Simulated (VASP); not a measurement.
# How U changes Co2Si, part 2 of 5

What does DFT+U do to Co2Si? The start is a cell from a database of measured crystal structures.

VASP 6.6.1, plane waves and PAW; the level of theory is named at each step.

Still holding for the runs below: The magnetic state follows from one typed start and may not be the lowest. The k-mesh is coarse for a metal.

So far, largest spin moment in the PAW sphere (μB): step 2 (series over U, start order fm, U 0) 1.12.

## 3. Series over U, start order AFM, U 0

This step: r2SCAN, spin-polarised from an antiferromagnetic start; plane waves and PAW (Co, Si) (VASP 6.6.1).

The input, INCAR:

```
SYSTEM = Co2Si
PREC = Normal
ENCUT = 350
EDIFF = 1E-06
NELM = 150
ISMEAR = 1
SIGMA = 0.05
LREAL = .FALSE.
ALGO = Normal
METAGGA = R2SCAN
LASPH = .TRUE.
NBANDS = 70
ISPIN = 2
MAGMOM = 2 -2 2 -2 2 -2 2 -2 0 0 0 0
LMAXMIX = 4
LORBIT = 11
LWAVE = .FALSE.
LCHARG = .FALSE.
KPAR = 2
AMIX = 0.2
BMIX = 1E-04
AMIX_MAG = 0.8
BMIX_MAG = 1E-04
NEDOS = 1200
```

The input, POSCAR:

```
Co2Si
1.0
    4.9180000000      0.0000000000      0.0000000000
    0.0000000000      3.7380000000      0.0000000000
    0.0000000000      0.0000000000      7.1090000000
Co Si
8 4
Direct
    0.3260000000      0.7500000000      0.9380000000
    0.6740000000      0.2500000000      0.0620000000
    0.1740000000      0.2500000000      0.4380000000
    0.8260000000      0.7500000000      0.5620000000
    0.4620000000      0.7500000000      0.2820000000
    0.5380000000      0.2500000000      0.7180000000
    0.0380000000      0.2500000000      0.7820000000
    0.9620000000      0.7500000000      0.2180000000
    0.7980000000      0.7500000000      0.8890000000
    0.2020000000      0.2500000000      0.1110000000
    0.7020000000      0.2500000000      0.3890000000
    0.2980000000      0.7500000000      0.6110000000
```

The input, KPOINTS:

```
Automatic mesh
0
Gamma
4 5 3
0 0 0
```

PAW data sets: Co and Si (PBE family, release 64).

The run is started by

```console
$ mpirun -np 2 vasp_std
```

What it wrote:

```text
[banner, memory and clock lines left out]
running    2 mpi-ranks, on    1 nodes
 distrk:  each k-point on    1 cores,    2 groups
 distr:  one band on    1 cores,    1 groups

 POSCAR found type information on POSCAR CoSi
 POSCAR found :  2 types and      12 ions
 [... a notice as in an earlier step ...]

 LDA part: xc-table for (None), standard interpolation
 POSCAR, INCAR and KPOINTS ok, starting setup
 FFT: planning ... GRIDC
 FFT: planning ... GRID_SOFT
 FFT: planning ... GRID
 WAVECAR not read
 entering main loop
       N       E                     dE             d eps       ncg     rms          rms(c)
DAV:   1     0.512410096589E+03    0.51241E+03   -0.27771E+04  5040   0.118E+03
DAV:   2    -0.106253410378E+03   -0.61866E+03   -0.57418E+03  5040   0.305E+02
DAV:   3    -0.166369555397E+03   -0.60116E+02   -0.54271E+02  5278   0.116E+02
DAV:   4    -0.168421536029E+03   -0.20520E+01   -0.20309E+01  5864   0.225E+01
DAV:   5    -0.168487868076E+03   -0.66332E-01   -0.66302E-01  6636   0.330E+00    0.402E+01
DAV:   6    -0.143912527353E+03    0.24575E+02   -0.59748E+01  5936   0.801E+01    0.193E+01
DAV:   7    -0.145390007573E+03   -0.14775E+01   -0.97551E+00  6324   0.475E+01    0.199E+01
DAV:   8    -0.144196803460E+03    0.11932E+01   -0.35517E+00  6118   0.356E+01    0.116E+01
DAV:   9    -0.144202671613E+03   -0.58682E-02   -0.97036E-01  6804   0.121E+01    0.671E+00
DAV:  10    -0.144172585594E+03    0.30086E-01   -0.39908E-01  7332   0.570E+00    0.156E+00
DAV:  11    -0.144210426946E+03   -0.37841E-01   -0.10743E-01  5752   0.255E+00    0.788E-01
DAV:  12    -0.144216508580E+03   -0.60816E-02   -0.17370E-02  6110   0.930E-01    0.490E-01
DAV:  13    -0.144219164473E+03   -0.26559E-02   -0.37141E-03  5792   0.409E-01    0.335E-01
DAV:  14    -0.144221029453E+03   -0.18650E-02   -0.20692E-03  7876   0.487E-01    0.152E-01
DAV:  15    -0.144221602553E+03   -0.57310E-03   -0.11006E-03  7460   0.266E-01    0.679E-02
DAV:  16    -0.144221676968E+03   -0.74414E-04   -0.27377E-04  5718   0.163E-01    0.454E-02
DAV:  17    -0.144221715063E+03   -0.38095E-04   -0.10040E-04  6384   0.885E-02    0.328E-02
DAV:  18    -0.144221737464E+03   -0.22401E-04   -0.41042E-05  8532   0.670E-02    0.181E-02
DAV:  19    -0.144221747888E+03   -0.10424E-04   -0.26326E-05  7616   0.499E-02    0.118E-02
DAV:  20    -0.144221752735E+03   -0.48479E-05   -0.91169E-06  5596   0.262E-02    0.962E-03
DAV:  21    -0.144221756545E+03   -0.38091E-05   -0.70777E-06  3662   0.330E-02    0.626E-03
DAV:  22    -0.144221757678E+03   -0.11334E-05   -0.61201E-06  5114   0.158E-02    0.608E-03
DAV:  23    -0.144221758712E+03   -0.10338E-05   -0.25254E-06  2730   0.174E-02    0.442E-03
DAV:  24    -0.144221759159E+03   -0.44692E-06   -0.42284E-06  3112   0.236E-02
   1 F= -.14422176E+03 E0= -.14422142E+03  d E =-.103033E-02  mag=    -0.0000
```

Wall time 2.1 min (2 MPI ranks of Intel Xeon 6975P-C (Granite Rapids), shared host); peak memory 0.45 GiB.

OUTCAR, selected parts (step 3):

```text
 Found     18 irreducible k-points:

   NELECT =      88.0000    total number of electrons

 E-fermi :  11.1802

 spin component 1
 k-point     1 :       0.0000    0.0000    0.0000
  band No.  band energies     occupation
    ...
     39      10.4891      1.00000
     40      10.5859      1.00000
     41      10.7393      1.00000
     42      10.7408      1.00000
     43      10.8013      1.00000
     44      11.2010      0.17908
     45      11.3984     -0.00000
     46      11.5749     -0.00000
     47      11.9051     -0.00000
     48      12.0393     -0.00000
    ...

 k-point     2 :       0.2500    0.0000    0.0000
  band No.  band energies     occupation
    ...
     40      10.6195      1.00000
     41      10.6483      1.00000
     42      10.7115      1.00000
     43      10.8729      1.00000
     44      11.0527      1.00093
     45      11.4269     -0.00000
     46      11.8872     -0.00000
     47      12.0249     -0.00000
     48      12.8226      0.00000
     49      13.8032      0.00000
    ...

 k-point     3 :       0.5000    0.0000    0.0000
  band No.  band energies     occupation
    ...
     40      10.6623      1.00000
     41      10.6970      1.00000
     42      10.8943      1.00000
     43      10.9054      1.00000
     44      10.9421      1.00000
     45      11.4210     -0.00000
     46      11.9074     -0.00000
     47      13.1326      0.00000
     48      13.5939      0.00000
     49      13.8938      0.00000
    ...

 k-point     4 :       0.0000    0.2000    0.0000
  band No.  band energies     occupation
    ...
     39      10.3490      1.00000
     40      10.4741      1.00000
     41      10.6356      1.00000
     42      10.7685      1.00000
     43      10.8416      1.00000
     44      11.2596     -0.02356
     45      11.3987     -0.00000
     46      11.5748     -0.00000
     47      11.8070     -0.00000
     48      12.2967      0.00000
    ...

  Total       -8.7223164     -8.6618654     -8.4731549     -0.0000000      0.0000000      0.0000000
  in kB     -106.9316048   -106.1905031   -103.8769983     -0.0000000      0.0000000      0.0000000
  external PRESSURE =    -105.6663687 kB  Pullay stress =       0.0000000 kB

 POSITION                                       TOTAL-FORCE (eV/Angst)
 -----------------------------------------------------------------------------------
      1.60327      2.80350      6.66824        -0.142449      0.000000      0.163975
      3.31473      0.93450      0.44076         0.142449     -0.000000     -0.163975
      0.85573      0.93450      3.11374         0.142449     -0.000000      0.163975
      4.06227      2.80350      3.99526        -0.142449      0.000000     -0.163975
      2.27212      2.80350      2.00474        -0.190410     -0.000000      0.043103
      2.64588      0.93450      5.10426         0.190410     -0.000000     -0.043103
      0.18688      0.93450      5.55924         0.190410     -0.000000      0.043103
      4.73112      2.80350      1.54976        -0.190410      0.000000     -0.043103
      3.92456      2.80350      6.31990        -0.056349      0.000000      0.251258
      0.99344      0.93450      0.78910         0.056349      0.000000     -0.251258
      3.45244      0.93450      2.76540         0.056349      0.000000      0.251258
      1.46556      2.80350      4.34360        -0.056349      0.000000     -0.251258
 -----------------------------------------------------------------------------------
    total drift:                                0.000000      0.000000      0.000000

  FREE ENERGIE OF THE ION-ELECTRON SYSTEM (eV)
  ---------------------------------------------------
  free  energy   TOTEN  =      -144.2217591586 eV

  energy  without entropy=     -144.2207288307  energy(sigma->0) =     -144.22141572

 total charge
# of ion       s       p       d       tot
------------------------------------------
    1        0.468   0.605   7.441   8.514
    2        0.468   0.605   7.441   8.514
    3        0.468   0.605   7.441   8.514
    4        0.468   0.605   7.441   8.514
    5        0.449   0.576   7.405   8.430
    6        0.449   0.576   7.405   8.430
    7        0.449   0.576   7.405   8.430
    8        0.449   0.576   7.405   8.430
    9        0.716   0.905   0.000   1.621
   10        0.716   0.905   0.000   1.621
   11        0.716   0.905   0.000   1.621
   12        0.716   0.905   0.000   1.621
--------------------------------------------------
tot          6.535   8.342  59.385  74.261

 magnetization (x)
# of ion       s       p       d       tot
------------------------------------------
    1        0.009   0.010   0.719   0.738
    2       -0.009  -0.010  -0.719  -0.738
    3        0.009   0.010   0.719   0.738
    4       -0.009  -0.010  -0.719  -0.738
    5        0.003   0.005   0.613   0.621
    6       -0.003  -0.005  -0.613  -0.621
    7        0.003   0.005   0.613   0.621
    8       -0.003  -0.005  -0.613  -0.621
    9        0.002   0.006   0.000   0.008
   10       -0.002  -0.006   0.000  -0.008
   11        0.002   0.006   0.000   0.008
   12       -0.002  -0.006   0.000  -0.008
--------------------------------------------------
tot          0.000   0.000   0.000   0.000

[... 9 parts as in an earlier step ...]

[... 4 further parts left out ...]
```

This step gave:

```yaml
electronic_cycles: 24
free_energy_toten: -144.2218 eV
energy_at_zero_smearing: -144.2214 eV
fermi_energy: 11.18 eV
dos_at_the_fermi_level: 15.66 states/eV/cell
```

Spin moment in the PAW sphere by atom:

```csv
atom,spin moment in the PAW sphere (μB)
Co1,0.738
Co2,-0.738
Co3,0.738
Co4,-0.738
Co5,0.621
Co6,-0.621
Co7,0.621
Co8,-0.621
Si9,0.008
Si10,-0.008
Si11,0.008
Si12,-0.008
```

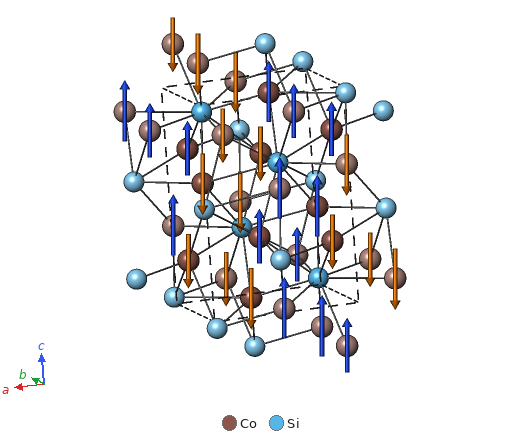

Spin moment in the PAW sphere as arrows, the longest 0.738 μB. Up and down stand for the sign. Arrows give size and sign along the axis of quantisation, drawn up and down the page. The two directions have two colours. Some periodic images of atoms are drawn too.

The density of states has structure finer than the step of the table below, so its rows give means over 2 eV, whole bins alone (the curve runs from -12.0 to 7.96 eV). Peaks (eV: height): total up = total down -2.1: 11.1, -1.6: 13.7, -1.2: 15.5, -0.8: 12.2; Co s up = Co s down -7.1: 0.671, -6.9: 1.40, -6.6: 0.754, 6.1: 0.735; Co p up -4.4: 0.650, -3.9: 0.743, -3.4: 0.701, 6.8: 0.975; Co p down -4.4: 0.650, -3.9: 0.742, -3.4: 0.701, 6.8: 0.975; Co d up = Co d down -1.6: 12.2, -1.2: 13.9, -0.8: 10.9, -0.4: 9.67.

Means over bins of 0.070 eV. The density of states by energy, zero at the Fermi level; means over each step; 7 of 9 lines; values in states/eV/cell:

```
energy (eV)  total up = total down  Co s up = Co s down  Co p up  Co p down  Co d up = Co d down  Si s up  Si s down
        -10                   1.10                0.162    0.125      0.125               0.0670    0.336      0.336
         -8                  0.648               0.0630   0.0692     0.0692               0.0997    0.181      0.181
         -6                   1.94                0.337    0.180      0.180                0.491   0.0554     0.0554
         -4                   4.88                0.150    0.388      0.388                 2.87   0.0185     0.0185
         -2                   9.23               0.0682    0.285      0.285                 7.90   0.0136     0.0136
          0                   5.66               0.0458    0.180      0.180                 5.02   0.0143     0.0143
          2                   2.14               0.0726    0.188      0.188                 1.37   0.0693     0.0693
          4                   2.11                0.164    0.219      0.219                0.830    0.135      0.135
          6                   2.08                0.267    0.295      0.295                0.573   0.0684     0.0684
```

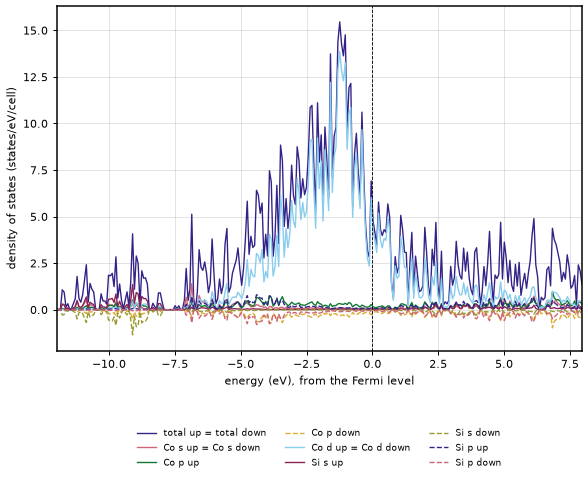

Density of states against energy. Down spins are drawn negative.

Force by atom:

| atom | x (eV/Å) | y (eV/Å) | z (eV/Å) | size |
| --- | --- | --- | --- | --- |
| Co1 | -0.142 | 0.000 | 0.164 | 0.217 |
| Co2 | 0.142 | 0.000 | -0.164 | 0.217 |
| Co3 | 0.142 | 0.000 | 0.164 | 0.217 |
| Co4 | -0.142 | 0.000 | -0.164 | 0.217 |
| Co5 | -0.190 | 0.000 | 0.043 | 0.195 |
| Co6 | 0.190 | 0.000 | -0.043 | 0.195 |
| Co7 | 0.190 | 0.000 | 0.043 | 0.195 |
| Co8 | -0.190 | 0.000 | -0.043 | 0.195 |
| Si9 | -0.056 | 0.000 | 0.251 | 0.257 |
| Si10 | 0.056 | 0.000 | -0.251 | 0.257 |
| Si11 | 0.056 | 0.000 | 0.251 | 0.257 |
| Si12 | -0.056 | 0.000 | -0.251 | 0.257 |

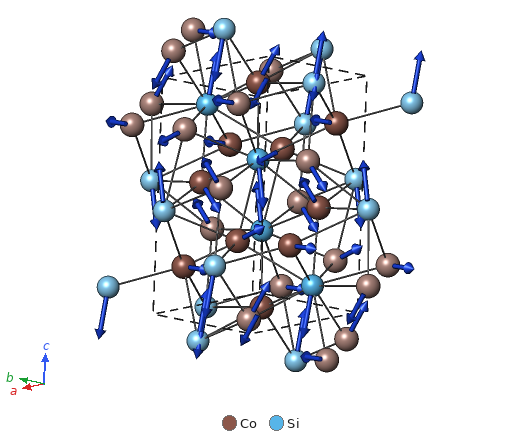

Force as arrows, the longest 0.257 eV/Å. Some periodic images of atoms are drawn too.

Energy at zero smearing: -144.22142 eV.

## 4. Series over U, start order fm, U 1

This step: r2SCAN, DFT+U (Co d 1 eV), spin-polarised from a ferromagnetic start; plane waves and PAW (Co, Si) (VASP 6.6.1).

INCAR: that of step 3 with these lines changed.

```diff
@@ -13,3 +13,9 @@
 ISPIN = 2
-MAGMOM = 2 -2 2 -2 2 -2 2 -2 0 0 0 0
+MAGMOM = 2 2 2 2 2 2 2 2 0 0 0 0
+LDAU = .TRUE.
+LDAUTYPE = 2
+LDAUL = 2 -1
+LDAUU = 1 0
+LDAUJ = 0 0
+LDAUPRINT = 1
 LMAXMIX = 4
```

POSCAR is that of step 3.

KPOINTS is that of step 3.

The run is started by

```console
$ mpirun -np 2 vasp_std
```

What it wrote:

```text
[... set-up lines as in an earlier step ...]
 entering main loop
       N       E                     dE             d eps       ncg     rms          rms(c)
DAV:   1     0.519915167429E+03    0.51992E+03   -0.28191E+04  5040   0.119E+03
DAV:   2    -0.984782809012E+02   -0.61839E+03   -0.56962E+03  5040   0.304E+02
DAV:   3    -0.158114837939E+03   -0.59637E+02   -0.54032E+02  5304   0.115E+02
DAV:   4    -0.160048361576E+03   -0.19335E+01   -0.19139E+01  5822   0.219E+01
[...]
DAV:  21    -0.137970243711E+03   -0.92018E-05   -0.57983E-06  4622   0.312E-02    0.708E-03
DAV:  22    -0.137970246358E+03   -0.26472E-05   -0.81108E-06  4804   0.174E-02    0.430E-03
DAV:  23    -0.137970246986E+03   -0.62870E-06   -0.88069E-07  3042   0.682E-03
   1 F= -.13797025E+03 E0= -.13797022E+03  d E =-.697340E-04  mag=     6.9407
```

Run time: 2 min. Hardware: 2 MPI ranks; peak memory 0.46 GiB.

From OUTCAR (step 4):

```text
  Total       -7.4268345     -7.0761571     -8.6166139      0.0000000      0.0000000      0.0000000
  in kB      -91.0495891    -86.7504460   -105.6357401      0.0000000      0.0000000      0.0000000
  external PRESSURE =     -94.4785917 kB  Pullay stress =       0.0000000 kB

 POSITION                                       TOTAL-FORCE (eV/Angst)
 -----------------------------------------------------------------------------------
      1.60327      2.80350      6.66824         0.153371      0.000000      0.272382
      3.31473      0.93450      0.44076        -0.153371      0.000000     -0.272382
      0.85573      0.93450      3.11374        -0.153371     -0.000000      0.272382
      4.06227      2.80350      3.99526         0.153371     -0.000000     -0.272382
      2.27212      2.80350      2.00474        -0.022848     -0.000000     -0.256076
      2.64588      0.93450      5.10426         0.022848      0.000000      0.256076
      0.18688      0.93450      5.55924         0.022848     -0.000000     -0.256076
      4.73112      2.80350      1.54976        -0.022848     -0.000000      0.256076
      3.92456      2.80350      6.31990        -0.283189     -0.000000      0.377512
      0.99344      0.93450      0.78910         0.283189     -0.000000     -0.377512
      3.45244      0.93450      2.76540         0.283189      0.000000      0.377512
      1.46556      2.80350      4.34360        -0.283189     -0.000000     -0.377512
 -----------------------------------------------------------------------------------
    total drift:                                0.000000      0.000000      0.000000

  FREE ENERGIE OF THE ION-ELECTRON SYSTEM (eV)
  ---------------------------------------------------
  free  energy   TOTEN  =      -137.9702469864 eV

  energy  without entropy=     -137.9701772525  energy(sigma->0) =     -137.97022374

 magnetization (x)
# of ion       s       p       d       tot
------------------------------------------
    1       -0.011  -0.042   0.762   0.709
    2       -0.011  -0.042   0.762   0.709
    3       -0.011  -0.042   0.762   0.709
    4       -0.011  -0.042   0.762   0.709
    5       -0.001  -0.021   1.287   1.265
    6       -0.001  -0.021   1.287   1.265
    7       -0.001  -0.021   1.287   1.265
    8       -0.001  -0.021   1.287   1.265
    9       -0.008  -0.044   0.000  -0.053
   10       -0.008  -0.044   0.000  -0.053
   11       -0.008  -0.044   0.000  -0.053
   12       -0.008  -0.044   0.000  -0.053
--------------------------------------------------
tot         -0.084  -0.430   8.198   7.684

[... 2 parts as in an earlier step ...]

[... 1 further part left out ...]
[key lines of the parts left out:]
E-fermi :  11.0873
```

A U on the itinerant d states of such a compound is hard to justify; it moves the bands at the Fermi level and favours large moments.

Spin moment in the PAW sphere by atom:

```csv
atom,spin moment in the PAW sphere (μB)
Co1,0.71
Co2,0.71
Co3,0.71
Co4,0.71
Co5,1.26
Co6,1.26
Co7,1.26
Co8,1.26
Si9,-0.05
Si10,-0.05
Si11,-0.05
Si12,-0.05
```

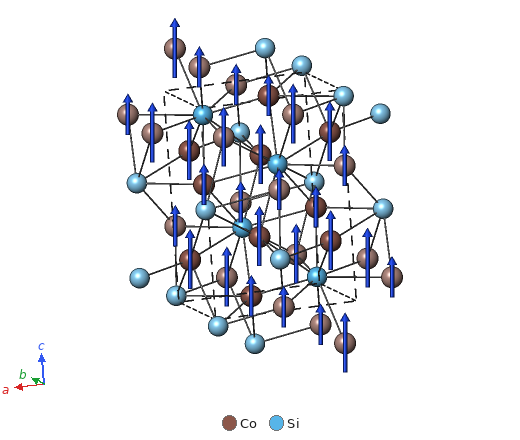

Spin moment in the PAW sphere as arrows, the longest 1.26 μB. Up and down stand for the sign. Arrows give size and sign along the axis of quantisation, drawn up and down the page. Some periodic images of atoms are drawn too.

Energy at zero smearing: -137.97022 eV.

(Part 2 of 5 ends here.)

[Lines on the potential files, build, host, timing and source positions are cut from VASP's logs without a mark.]

[Logs are printed without paths, hosts, clocks, repeated set-up lines and the standing remarks that a program may print on its own settings, such as how far it seeks lower states.]

[Hosts, paths, dates, database ids (printed as entryN), source tags and the programs' standing remarks are cut or masked in the printed files.]

[Runs that stopped without an error message from VASP are left out.]

[In band tables of VASP the shares of atoms and orbitals are scaled to a sum of 1 inside the atoms' spheres.]
